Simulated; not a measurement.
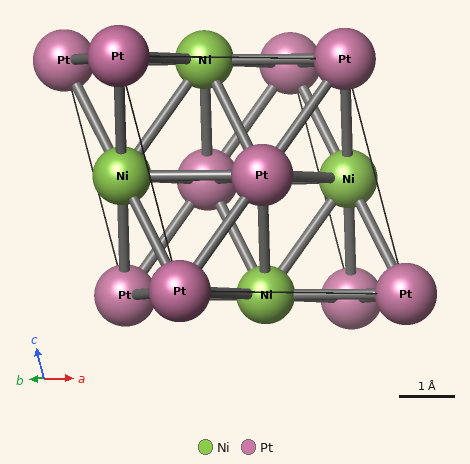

Figure 1. The structure as given in the input (ball-and-stick view of the cell of the calculation, seen at an oblique angle). Near neighbours in the crystal (not all of them lie inside the picture): Ni has 4 Ni at 2.71 Å and 8 Pt at 2.62 Å; Pt has 8 Ni at 2.62 Å and 4 Pt at 2.71 Å.

**Single-point calculation of NiPt (part 1 of 3)**

NiPt (P4/mmm, 4 atoms in the cell), computed with DFT, LDA, PAW with the program's default frozen-core files, scalar-relativistic, spin-polarised.

The structure derives from a Materials Project entry. It belongs to a series of runs on one base structure; here: moments start ++--, PAW files.

**What the program printed**
```
Engine: dft, aarch64-unknown-linux-gnu
Pseudopotentials: kind: paw
Pseudopotential: Ni, paw, valence charge 18, recommended cutoff 420 eV (normal), Ni.paw
Pseudopotential: Pt, paw, valence charge 18, recommended cutoff 420 eV (normal), Pt.paw
Functional definition: SPW92
  exchange = slater_x
  correlation = pw_c
Crystal: 4 atoms, lattice volume = 52.557 Å³
Basis set: ecut = 420 eV, 1031 PW (Γ)
Bands: 45, of which v1, the nominal top of the filled ones, is band 36 counted from 1 (35 counted from 0)
Symmetry: 16 space group operations
Space group: P4/mmm (ITA 123), of the structure as read, at distance tolerance 3.7e-5 Å
Magnetic group: BNS 123.339 (UNI 999), of the structure as read, at distance tolerance 3.7e-5 Å
k-points: 78 of 360
Non-local potential: Ni, projectors of the file, l = 0: 3, l = 1: 2, l = 2: 3, l = 3: 1
Non-local potential: Pt, projectors of the file, l = 0: 3, l = 1: 2, l = 2: 2, l = 3: 1
PAW form: soft (Blöchl's): semilocal exchange-correlation on the pseudo side does not see the compensation charge
PAW frozen core: Ni, regenerated for the run's functional, and the local potential with it (the file was generated under x = pbe(κ = 0.804, μ = 0.2195149727645171), c = pbe(β = 0.06672455060314922))
PAW frozen core: Pt, regenerated for the run's functional, and the local potential with it (the file was generated under x = pbe(κ = 0.804, μ = 0.2195149727645171), c = pbe(β = 0.06672455060314922))
PAW one-centre angular grid: Ni, 590 points (default); XC on 64 Gauss nodes
PAW one-centre angular grid: Pt, 590 points (default); XC on 64 Gauss nodes
Initial density: superposition of atomic densities (chi_scale 0.1, normalization cell)
Starting moments: Σ|m| = 1.4 μB on 4 of 4 sites
Initial wavefunctions: pseudopotential atomic-orbital guess
Functional: x = slater, c = lda
```

Cost: the run behind this (4 atoms in its input) needed 43 s on 2 threads of Arm Neoverse V2, with a peak memory of 0.51 GiB. Launch command: `dft run input.yaml --threads 2 --pin off --max-ram 6144MiB --backend cpu --events-out ev --progress --plain --runs-dir out`. The host was shared, and the program was a development build.
